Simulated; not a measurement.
# InP: what the fields show

Input

```
crystal:
  lattice:
    - [0.0, 2.9690636329, 2.9690636329]
    - [2.9690636329, 0.0, 2.9690636329]
    - [2.9690636329, 2.9690636329, 0.0]
  atoms:
    - { symbol: In, position: [0.0, 0.0, 0.0] }
    - { symbol: P, position: [0.75, 0.75, 0.75] }
hamiltonian:
  xc:
    exchange: pbe
    correlation: pbe
    exx: { coeff: inverse_dielectric }
  pseudopotentials: { kind: paw }
kpoints:
  mp_grid: { grid: [4, 4, 4] }
scf:
  occupations: { method: fermi_dirac, width: 0.05 }
output:
  forces: true
  stress: true
  eigenvalues: true
  write_density: true
  write_potential: true
  elf: true
  volumetric_format: npy
```

Launched as:

```sh
dft run input.yaml --threads 2 --pin off --max-ram 5632MiB --backend cpu --events-out ev --progress --plain --runs-dir out
```

Below, planes, directions and counts refer to the conventional cell (a = 5.94 Å, b = 5.94 Å, c = 5.94 Å, α = 90.00°, β = 90.00°, γ = 90.00°).

Space group F-43m.

Computed with Kohn-Sham DFT of a periodic cell, PBE-EpsX, built-in PAW.

The density is the valence pseudo-density of a PAW calculation; it isn't the true density close to the nuclei.

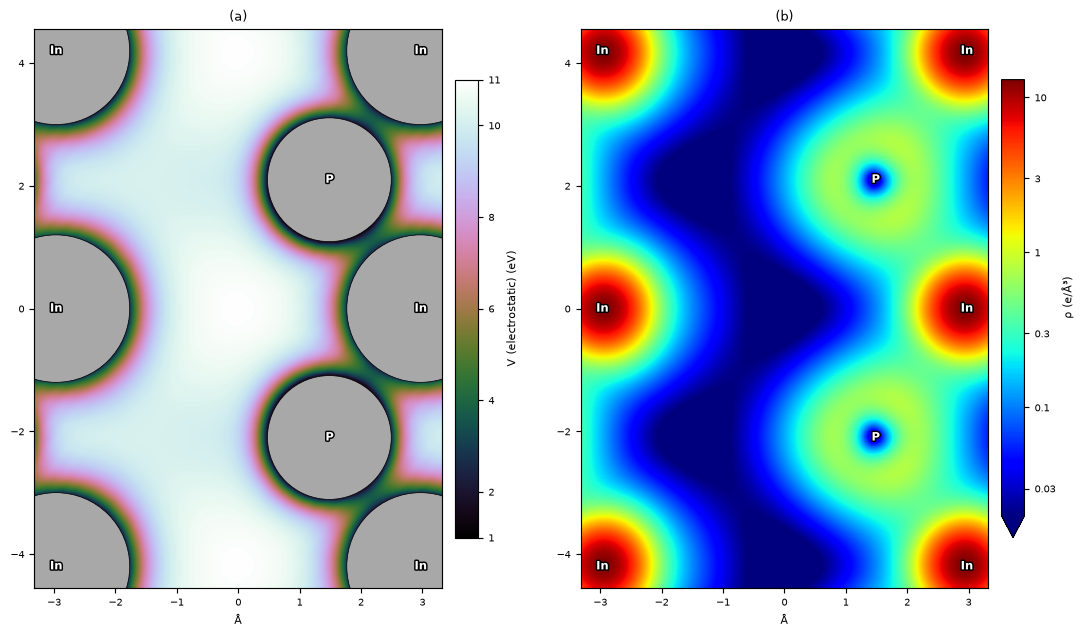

Figure 1. (a) electrostatic potential energy of an electron; (b) valence charge density (pseudo) on the (110) plane of the conventional cell. Grey discs cover the atomic cores in the potential map.

Read the bonding off the picture.

The plane passes through In and P nuclei. In–P (2.57 Å): the density is about 0.44 e/Å³ at the midpoint. Between the atoms the lowest density in this plane is 0.01 e/Å³. Outside the cores the potential energy rises away from the atoms and is highest about 2.6 Å from the nearest atoms; its zero is arbitrary.

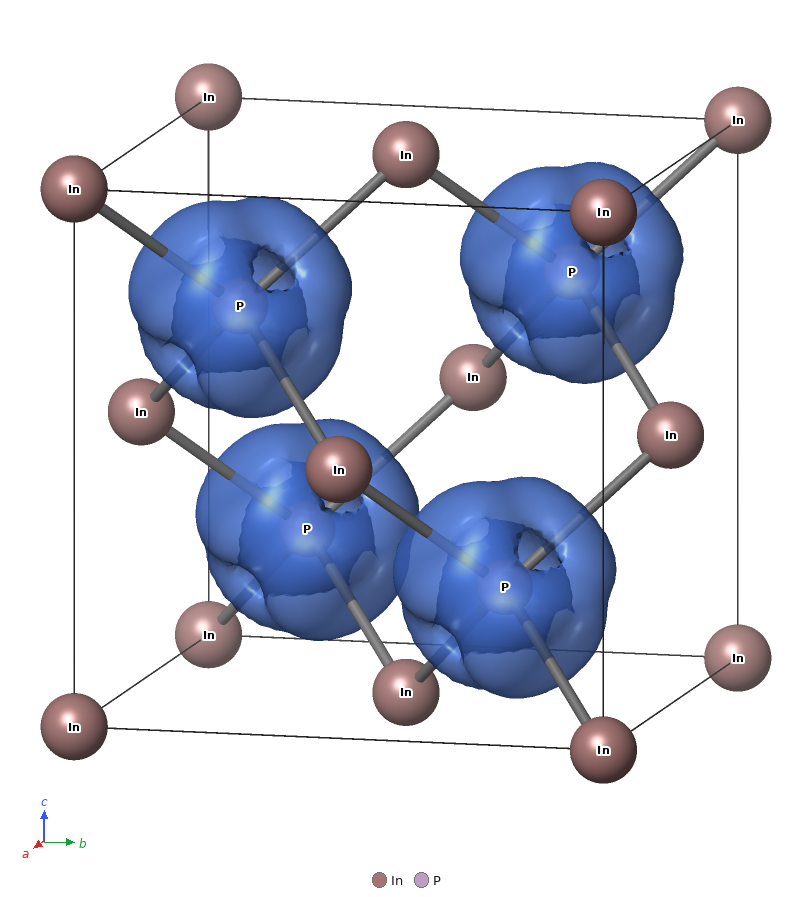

Figure 2. Isosurface of the electron localisation function at 0.75 (blue), seen slightly off an axis. Only the valence region is drawn (cores and ρ < 0.01 e/Å³ removed). Sticks mark near contacts.

What do the ELF domains correspond to?

The ELF exceeds this value in four regions wrapped around P (the valence shell of each), counted in one cell of 8 atoms. Regions shared between cells count once.


In–P (2.57 Å): the ELF peaks at about 0.90 in the valence shell of P, 0.9 Å from its nucleus, and is about 0.55 at the midpoint.

Does the calculation give a band gap?

It is gapped, with a Kohn–Sham gap of 0.97 eV on the k-point mesh (the band edges may lie off the mesh, which would make the gap smaller).

Run time: a run of the PBE-EpsX single point behind this (2 atoms in its input) took 11 s of wall time on 2 threads of Intel Xeon 6975P-C (Granite Rapids), with a peak memory of 0.85 GiB. The host was shared with other jobs. The program was a development build.
